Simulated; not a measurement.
# V_O(2) in HfO₂: formation energy and charge states

An O vacancy (V_O(2)) in HfO₂ (P2₁/c), in a supercell of 96 atoms. The energies are r²SCAN results of an electronic-structure code. The number in brackets tells inequivalent sites apart, in the order of the run's input. Zero on the horizontal axis is the valence edge.

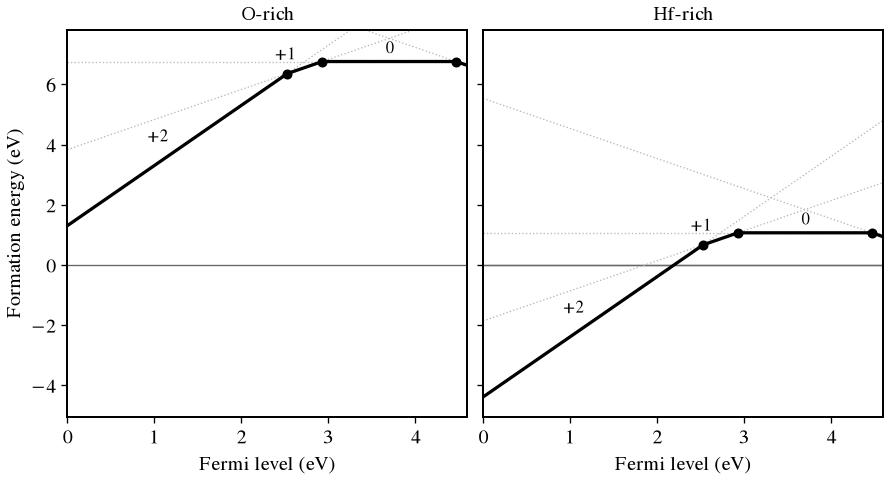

From the valence edge to the conduction edge the lowest charge state goes +2 → +1 → 0 → −1. The transition levels are ε(+2/+1) = 2.53 eV, ε(+1/0) = 2.93 eV and ε(0/−1) = 4.47 eV, counted from the valence edge. ε(0/−1) lies so close to a band edge that a cell of 96 atoms can't tell it from a shallow level. Going from O-rich to Hf-rich conditions lowers all formation energies by 5.69 eV and leaves the transition levels where they are. Dotted lines continue the other charge states. Under Hf-rich conditions the energy falls below zero for some positions of the Fermi level, where the crystal would take up the defect by itself. Each limit is set by that element alone; where another compound of these elements is stable, the true range is narrower. Charge states from +2 to −1 were run. The corrections for finite cell size reach 0.21 eV. The gap is 4.60 eV in r²SCAN, as a rule still less than the measured one.

Unless a measurement is named, the values are calculated.

Wall times in the study that this comes from, which may hold more runs than are used here, on shared hosts:

| run | level | formula | atoms | charge | k-mesh | cutoff | hardware | runs | wall time |
| --- | --- | --- | --- | --- | --- | --- | --- | --- | --- |
| cell relaxation | r2SCAN | HfO2 | 12 | 0 | 6×6×6 | 500 eV | 1 × NVIDIA GB200 with 32 threads of Arm Neoverse V2 | 1 | 6.7 s |
| relaxation of atoms | r2SCAN | HfO2 | 96 | 0 | 1×1×1 | 500 eV | 1 × NVIDIA GB200 with 32 threads of Arm Neoverse V2 | 2 | 2.8 to 4.5 s each |
| SCF | r2SCAN | HfO2 | 12 | 0 | 6×6×6 | 500 eV | 1 × NVIDIA GB200 with 32 threads of Arm Neoverse V2 | 1 | 2.2 s |
| SCF | r2SCAN | HfO2 | 96 | 0 | 1×1×1 | 500 eV | 1 × NVIDIA GB200 with 32 threads of Arm Neoverse V2 | 1 | 1.9 s |
| relaxation of atoms | r2SCAN, spin-polarised | Hf32O63 | 95 | -1 to +1 | 1×1×1 | 500 eV | 1 × NVIDIA GB200 with 32 threads of Arm Neoverse V2 | 2 | 8.7 to 12 s each |
| relaxation of atoms | r2SCAN | Hf32O63 | 95 | 0 to +2 | 1×1×1 | 500 eV | 1 × NVIDIA GB200 with 32 threads of Arm Neoverse V2 | 2 | 6 to 6.3 s each |
| relaxation of atoms | r2SCAN | HfO2 | 24 | 0 | 1×2×2 | 500 eV | 1 × NVIDIA GB200 with 32 threads of Arm Neoverse V2 | 1 | 2.5 s |
| SCF and fields at the nuclei, from a saved state | r2SCAN, spin-polarised | Hf32O63 | 95 | -1 to +1 | 2×2×2 | 500 eV | 1 × NVIDIA GB200 with 32 threads of Arm Neoverse V2 | 2 | 15 s each |
| SCF, from a saved state | r2SCAN | Hf32O63 | 95 | 0 to +2 | 2×2×2 | 500 eV | 1 × NVIDIA GB200 with 32 threads of Arm Neoverse V2 | 2 | 5.7 to 5.8 s each |
| SCF and bands | r2SCAN | HfO2 | 24 | 0 | 2×4×4 | 500 eV | 1 × NVIDIA GB200 with 32 threads of Arm Neoverse V2 | 1 | 7.6 s |
| place-levels (post-processing) | r2SCAN | Hf32O63 | 95 | 0 | – | – | 32 threads of Arm Neoverse V2 | 1 | 0.27 s |

Each time is that of one step. Some steps read the files of earlier runs, which need not all be listed here.
